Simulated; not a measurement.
# YHg: phonons at three volumes

YHg, cubic, space group Pm3̄m (No. 221); a = 3.666 Å. Phonons computed with PBEsol in the unnamed code at this volume V and at 0.97 and 1.03 V.

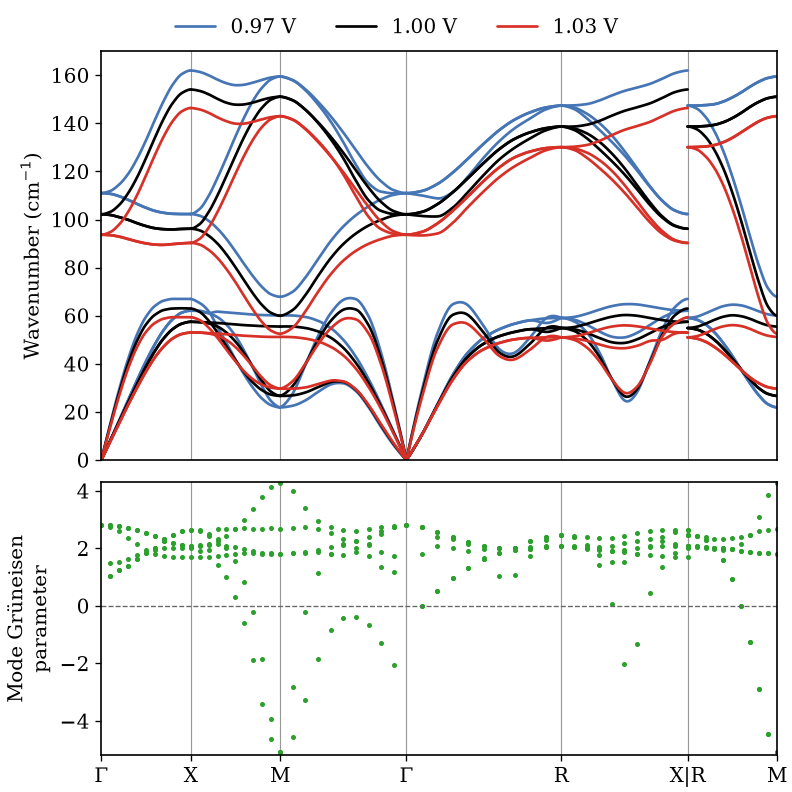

From 97 to 103 % of the volume the highest frequency goes from 162 cm⁻¹ to 146 cm⁻¹. Not every branch softens on expansion: branch 1 between Γ and M, about 50 % of the way from Γ hardens. The lower panel gives the mode Grüneisen parameters, −d ln ω / d ln V, one dot for each branch and wavevector. Their median on this path is 2.04. The lowest, −5.1, is negative: that mode hardens when the crystal expands.

Wall times in the study that this comes from, which may hold more runs than are used here (unnamed code, PBEsol, YHg, 2 atoms, cutoff 420 eV), all on 4 threads of Arm Neoverse V1, shared host:

| run | k-mesh | q-mesh | runs | wall time |
| --- | --- | --- | --- | --- |
| SCF | 6×6×6 | – | 1 | 0.58 s |
| cell relaxation | 12×12×12 | – | 2 | 3 to 5.5 s each |
| DFPT phonons | 12×12×12 | – | 1 | 15 s |
| DFPT phonons | 12×12×12 | 4×4×4 | 3 | 7.5 to 7.8 min each |
| SCF | 12×12×12 | – | 2 | 1.4 s each |
